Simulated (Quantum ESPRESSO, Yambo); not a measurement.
# A GW chain in Yambo: BeTe (F-43m), part 3 of 3

Wanted: ground state, empty states, screening and self-energy for BeTe (F-43m).

Quantum ESPRESSO 7.5 and Yambo 5.3.0; PBE and many-body steps on it, plane waves. Known limits of the many-body steps: not at the basis limit; coarse k mesh.

So far. Step 3 (Bands along the symmetry lines): The gap is 1.734 eV, as in the run before at this level. Step 4 (Empty states on the mesh, 4×4×4 mesh, 360 bands): On this mesh the gap is 1.734 eV.

## Step 6: Screening and self-energy, 4×4×4 mesh, 360 bands, screening to 231.3 eV

G0W0 replaces the xc potential by the self-energy, built once from these orbitals. Only a window of levels is corrected, while the sums run over the empty bands that the input names.

This step: G0W0 on PBE with spin-orbit coupling, plane waves, norm-conserving pseudopotentials.

Input file gw4.in:

```
HF_and_locXC
gw0
dyson
ppa
em1d
rim_cut
RandQpts= 1000000
RandGvec= 1 RL
EXXRLvcs= 88 Ry
VXCRLvcs= 352 Ry
Chimod= "HARTREE"
% BndsRnXp
 1 | 360 |
%
NGsBlkXp= 17 Ry
% LongDrXp
 1 | 1 | 1 |
%
% GbndRnge
 1 | 360 |
%
DysSolver= "n"
ExtendOut
PPAPntXp= 27.21138 eV
% QPkrange
 1 | 1 | 25 | 32 |
 7 | 7 | 25 | 32 |
%
```

The run is started by

```sh
> OMP_NUM_THREADS=2 mpirun -n 2 yambo -F gw4.in -J gw4 -C gw4 > gw4.log
```

The log of the run:

```text
 Yambo, version 5.3.0

 [02] CORE Variables Setup
 =========================

  [... cell, symmetries and grids as in the set-up ...]

  [02.05] Energies & Occupations
  ==============================

  [X] === General ===
  [X] Electronic Temperature                        :  0.000000  0.000000 [eV K]
  [X] Bosonic    Temperature                        :  0.000000  0.000000 [eV K]
  [X] Finite Temperature mode                       : no
  [X] El. density                                   :  0.61673E+24 [cm-3]
  [X] Fermi Level                                   :  8.737735 [eV]

  [X] === Gaps and Widths ===
  [X] Conduction Band Min                           :  1.734287 [eV]
  [X] Valence Band Max                              :  0.000000 [eV]
  [X] Filled Bands                                  :  28
  [X] Empty Bands                                   :    29   360
  [X] Direct Gap                                    :  3.319578 [eV]
  [X] Direct Gap localized at k                     :  1
  [X] Indirect Gap                                  :  1.734287 [eV]
  [X] Indirect Gap between kpts                     :   1   7
  [X] Last valence band width                       :  3.339990 [eV]
  [X] 1st conduction band width                     :  3.211035 [eV]

 [03] Transferred momenta grid and indexing
 ==========================================

 IBZ Q-points                                      :   8
 BZ  Q-points                                      :   64

 K/Q-points units:
 rlu = crystal or reduced units; cc = cartesian coordinates; iku = interal k-units

 Q [1]          [rlu]:  0.000000  0.000000  0.000000
 Q [2]          [rlu]:  0.54651E-16  0.26895E-16  0.25000
 Q [3]          [rlu]: -0.10930E-15 -0.53790E-16 -0.50000
 Q [4]          [rlu]:  0.45585E-17  0.25000      0.25000
 Q [5]          [rlu]:  0.71568E-16  0.25000      0.50000
 Q [6]          [rlu]:  0.40755E-16  0.25000     -0.25000
 Q [7]          [rlu]: -0.91171E-17 -0.50000     -0.50000
 Q [8]          [rlu]:  0.250000 -0.500000 -0.250000

 [04] Coloumb potential Random Integration (RIM)
 ===============================================

  [04.01] RIM initialization
  ==========================

  * Diagonal components only detected *

  8 x (sBL volume)        :  0.101203 [a.u.]
  sBZ random points       :  1000000
  Points outside the sBZ  :   7968281
  RL volume               :  0.809622 [a.u.]
  Integrated volume       :  0.812845 [a.u.]

  [04.02] RIM integrals
  =====================

  Gamma point sphere radius             :  0.084531 [a.u.]
  Points outside the sphere             :   800476
  [Int_sBZ(q=0) 1/q^2]*(Vol_sBZ)^(-1/3) =:  7.776341
                                 should be <:  7.795600

  Summary of Coulomb integrals for non-metallic bands |Q|[au] RIM/Bare

  Q [1] 0.100000E-4 0.997530 * Q [2] 0.254239 1.068480
  Q [4] 0.293569 1.066792 * Q [6] 0.415170 1.029814
  Q [5] 0.486830 1.022655 * Q [3] 0.508477 1.020683
  Q [7] 0.587139 1.017590 * Q [8] 0.656441 1.014612

 [05] Dipoles
 ============

  [05.01] Setup: observables and procedures
  =========================================

 [06] Dynamic Dielectric Matrix (PPA)
 ====================================

 [WR./gw4//ndb.pp]---------------------------------------------------------------
  Brillouin Zone Q/K grids (IBZ/BZ)                :    8   64    8   64
  RL vectors                                       :   5209 [WF]
  Coulomb cutoff potential                         : none
  Electronic Temperature                           :  0.000000 [K]
  Bosonic    Temperature                           :  0.000000 [K]
  PPA    diel. fun.  energies                      : Perdew, Burke & Ernzerhof(X)+Perdew, Burke & Ernzerhof(C)
  wavefunctions                                    : Perdew, Burke & Ernzerhof(X)+Perdew, Burke & Ernzerhof(C)
  Global Gauge                                     : length
  X matrix size                                    :   387
  X band range                                     :     1   360
  X e/h energy range                               : -1.000000 -1.000000 [eV]
  X Time ordering                                  : R
  X Hxc Kernel                                     : HARTREE
  X Drude frequency                                :  0.000000  0.000000
  X poles                                          :  100.0000 [o/o]
  RL vectors in the sum                            :   5209
  [r,Vnl] included                                 : yes
  Field direction                                  :  0.577350E-5  0.577350E-5  0.577350E-5
  BZ energy Double Grid                            : no
  BZ energy DbGd points                            : 0
  BZ Q point size factor                           : -1.000000
  X Optical Averaged directions                    : none

 [07] Local Exchange-Correlation + Non-Local Fock
 ================================================

 [VXC] Plane waves :   34327
 [EXS] Plane waves :   4285

 QP @ state[ 1 ] K range:  1  1
 QP @ state[ 1 ] b range:   25   32
 QP @ state[ 2 ] K range:   7   7
 QP @ state[ 2 ] b range:   25   32

 [xc] Functional : Perdew, Burke & Ernzerhof(X)+Perdew, Burke & Ernzerhof(C)
 [xc] LIBXC used to calculate xc functional
  PP Number of Atomic Species                      :  2
  NLCC RL compoments                               :   34327
  PP Number of Atomic Species                      :  2
  NLCC RL compoments                               :   34327

 [xc] E_xc :  -22.85102 [Ha]
      E_xc :  -45.70205 [Ry]

  Local XC kind (lXC) : Perdew, Burke & Ernzerhof(X)+Perdew, Burke & Ernzerhof(C)
  Non-Local XC kind (nlXC) : Hartree-Fock

  Corrections @ K [1] :  [eV]
 <25|nlXC|25> = -14.89115  0.47350E-17 <25|lXC|25> = -13.26303  0.11579E-20
 <26|nlXC|26> = -14.89112  0.70040E-17 <26|lXC|26> = -13.26302 -0.18884E-15
 <27|nlXC|27> = -14.89124  0.10634E-16 <27|lXC|27> = -13.26302  0.94407E-16
 <28|nlXC|28> = -14.89118 -0.76500E-17 <28|lXC|28> = -13.26302  0.11799E-16
 <29|nlXC|29> = -5.937653  0.11880E-17 <29|lXC|29> = -10.41708  0.94348E-16
 <30|nlXC|30> = -5.937653 -0.90057E-18 <30|lXC|30> = -10.41708 -0.47204E-16
 <31|nlXC|31> = -5.907099 -0.25407E-17 <31|lXC|31> = -10.43976  0.37763E-15
 <32|nlXC|32> = -5.906985  0.21279E-18 <32|lXC|32> = -10.43976  0.11873E-16

  Corrections @ K [7] :  [eV]
 <25|nlXC|25> = -14.80102  0.12618E-16 <25|lXC|25> = -11.96500  0.14955E-20
 <26|nlXC|26> = -14.80098 -0.71947E-20 <26|lXC|26> = -11.96500  0.17696E-16
 <27|nlXC|27> = -14.43012  0.11363E-16 <27|lXC|27> = -11.77102 -0.23604E-16
 <28|nlXC|28> = -14.43011 -0.10819E-16 <28|lXC|28> = -11.77102  0.17696E-16
 <29|nlXC|29> = -5.120909  0.17605E-18 <29|lXC|29> = -8.958095 -0.23603E-16
 <30|nlXC|30> = -5.120910 -0.42513E-17 <30|lXC|30> = -8.958095  0.76705E-16
 <31|nlXC|31> = -5.807417 -0.27279E-18 <31|lXC|31> = -9.790282  0.23605E-16
 <32|nlXC|32> = -5.807429  0.36463E-18 <32|lXC|32> = -9.790282 -0.29773E-20

 [08] Dyson equation: Newton solver
 ==================================

  [08.01] G0W0 (W PPA)
  ====================

  [  GW  ] Bands range     :     1   360
  [GW/PPA] G damping       :  0.100000 [eV]

  QP @ state[ 1 ] K range:  1  1
  QP @ state[ 1 ] b range:   25   32
  QP @ state[ 2 ] K range:   7   7
  QP @ state[ 2 ] b range:   25   32

   Sc/G bands                                       :     1   360
   Sc/G damping                                     :  0.100000 ev
   Sc bands terminator                              : no
   Sx RL components                                 :   4285

   QP @ state[ 1 ] K range                          :  1  1
   QP @ state[ 1 ] b range                          :   25   32
   QP @ state[ 2 ] K range                          :   7   7
   QP @ state[ 2 ] b range                          :   25   32
   GF energies kind                                 : Perdew, Burke & Ernzerhof(X)+Perdew, Burke & Ernzerhof(C)
   GF WF`s kind                                     : Perdew, Burke & Ernzerhof(X)+Perdew, Burke & Ernzerhof(C)
   Xs energies kind                                 : Perdew, Burke & Ernzerhof(X)+Perdew, Burke & Ernzerhof(C)
   Xs WF`s kind                                     : Perdew, Burke & Ernzerhof(X)+Perdew, Burke & Ernzerhof(C)

 [11] Game Over & Game summary
```

Numbers from this step:

```yaml
g0w0_gap_on_the_points_computed: 2.545 eV
starting_gap_on_the_mesh: 1.734 eV
k_of_the_valence_top: 0, 0, 0
k_of_the_conduction_bottom: 0, -0.5, -0.5
least_direct_g0w0_gap_on_the_computed_points: 4.364 eV
z_at_the_valence_top: 0.8059
z_at_the_conduction_bottom: 0.8168
```

The gap on the mesh goes from 1.73 eV to 2.55 eV, a correction of +0.81 eV.

Limits: finite bands, cutoff and mesh; coarse k mesh. v1 is the top filled band, c1 the lowest empty one. Levels before and after the correction, in eV, zero at the valence-band top of each column:

```csv
,conduction bottom,valence top
Kohn-Sham,1.73,0.00
G0W0,2.55,0.00
```

```csv
,level,energy (eV)
Kohn-Sham,Γ v3-v1,0.000
Kohn-Sham,Γ c1-c2,3.320
Kohn-Sham,Γ c3,3.381
Kohn-Sham,(0 -0.5 -0.5) v3,-3.069
Kohn-Sham,(0 -0.5 -0.5) v2-v1,-2.674
Kohn-Sham,(0 -0.5 -0.5) c1-c2,1.734
Kohn-Sham,(0 -0.5 -0.5) c3,2.417
G0W0,Γ v3-v1,0.000
G0W0,Γ c1-c2,4.364
G0W0,Γ c3,4.431
G0W0,(0 -0.5 -0.5) v3,-3.249
G0W0,(0 -0.5 -0.5) v2-v1,-2.851
G0W0,(0 -0.5 -0.5) c1-c2,2.545
G0W0,(0 -0.5 -0.5) c3,3.311
```

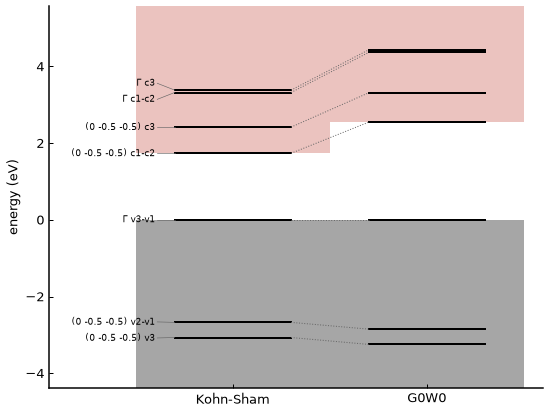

Levels before and after the correction. Shaded: valence and conduction bands.

## Step 7: Where the time went

Times are wall times on the hardware named with each run, good to a factor of about two.

```csv
step,time,memory (GiB)
ground state,20 s,0.52
bands along the symmetry lines,16 s,0.36
empty states on the mesh,74 s,1.3
```

## Step 8: Summary of results

```yaml
pbe_gap: 1.73 eV, indirect
g0w0_gap_on_the_mesh: 2.55 eV
gw_settings: 4×4×4 mesh, 360 bands, screening to 231.3 eV, Godby-Needs plasmon pole
known_limits: not at the basis limit; coarse k mesh
```

In words: G0W0 moves the gap on the mesh from 1.73 eV to 2.55 eV (+0.81 eV), with Z of 0.81 and 0.82 at the edges. Only 2 of the mesh's irreducible points were corrected, so a valley elsewhere could overtake. The dearest step here is «screening and self-energy». Against experiment, by G0W0@PBE: the gap of 2.55 eV lies −0.15 eV from the measured 2.7 eV (indirect, quoted 1997); the gap of 2.55 eV lies −0.25 eV from the measured 2.8 eV (indirect, quoted 1997). The calculation has static nuclei and no excitons; a measured gap holds zero-point and thermal motion, which mostly lowers it. Bands and cutoff are finite, so the gap is not at the basis limit. The miss can reach some tenths of an eV and take either sign; the mesh is an error of its own. In the G0W0 run levels were corrected at 2 k points alone, so a gap called «on the mesh» is the least over those, and an edge elsewhere would be missed. The 4×4×4 mesh is coarse for this cell, which bears on the long-range parts of exchange and screening.

[Paths, hosts, dates, memory and timing lines, banners, echoed tables and standing remarks are left out of the program output.]

[Logs are printed without paths, hosts, clocks, repeated set-up lines and the standing remarks that a program may print on its own settings, such as how far it seeks lower states.]

[Runs of the session that timed out or met a known fault of the program may be left out.]

[Hosts, paths, dates, database ids (printed as entryN), source tags and the programs' standing remarks are cut or masked in the printed files.]
